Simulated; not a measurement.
# The band structure of Ti₂PTe₂

Ti₂PTe₂, trigonal, space group R3̄m (No. 166), with a = 3.650 Å and c = 29.833 Å. The bands below were taken from an LDA calculation by the program (a plane-wave cutoff of 420 eV and 8 × 8 × 8 k-points). Dots are the computed points. Zero is the Fermi level.

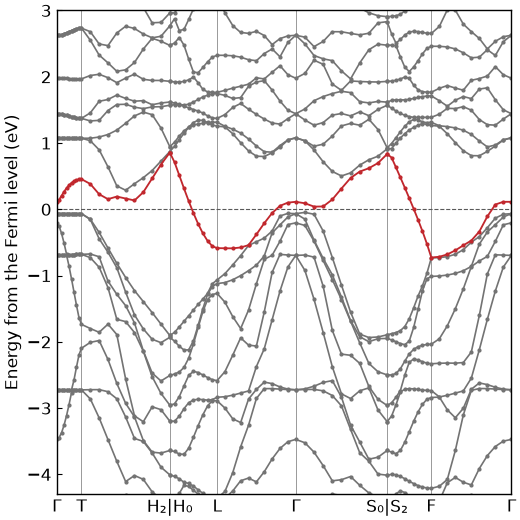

One band crosses the Fermi level on these lines, so there is no gap. It runs from −0.73 eV at F to 0.86 eV at H₂. The run leaves out spin–orbit coupling, which for Te splits and shifts bands noticeably.

The run (SCF and bands, LDA, Ti2Te2P, 5 atoms, k-mesh 8×8×8, cutoff 420 eV) took 7.6 s on 4 threads of Intel Xeon Platinum 8488C (Sapphire Rapids), shared host.
